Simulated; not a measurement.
# Density of states and valence spectrum of 1T-HfS₂ bilayer

1T-HfS₂ bilayer, a = 3.618 Å in the plane. A PBE calculation by the program (a plane-wave cutoff of 420 eV and 12 × 12 × 1 k-points). Each shell's density of states is weighted with its atomic cross section and its angular factor (linearly polarised light, analyser at 10°) and broadened (Gaussian of 0.35 eV, Lorentzian of 0.05 eV growing by 0.08 eV per eV of depth). Atoms further below the surface count less.

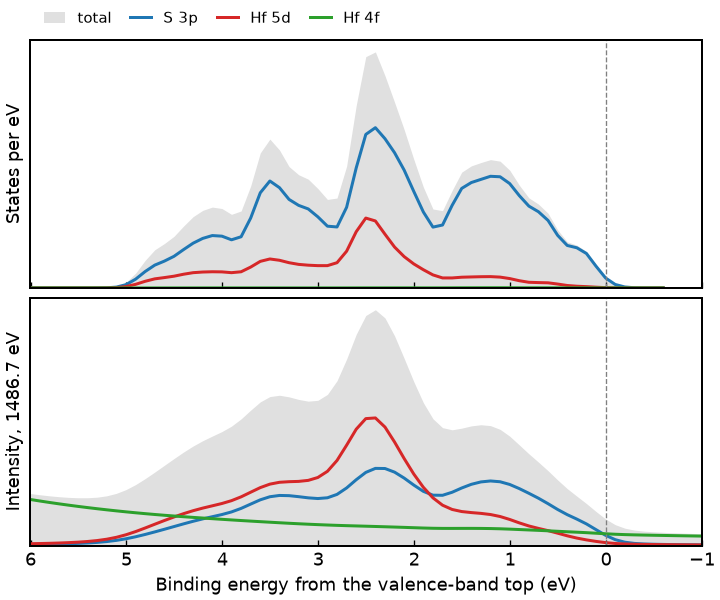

Of the filled states in the plot 75 % are S 3p, but they give 43 % of the intensity that these states yield at 1486.7 eV, since their cross section per electron is small. In the plot the spectrum peaks at 1.3 eV (S 3p, 52 %), 2.4 eV (Hf 5d, 54 %) and 3.4 eV (a mix, Hf 5d first with 42 %). Another strong line lies outside the plot: Hf 4f at 11.9 eV. Measured levels of such inner shells lie deeper. Spin–orbit coupling, left out here, splits the Hf 4f line. With the lifetime broadening chosen here, its tail reaches into the plot and counts in the shares.

The levels are Kohn–Sham ones, so measured peaks can lie elsewhere, and satellites and background are missing. Spin–orbit coupling is left out; it splits the Hf 4f level in two, over 1 eV apart. PBE also puts this level too high.

Run time: 12 s on 4 threads of Arm Neoverse V1, shared host (SCF, states at listed k-points, fields at the nuclei and DOS, PBE, HfS2, 6 atoms, k-mesh 12×12×1, cutoff 420 eV).
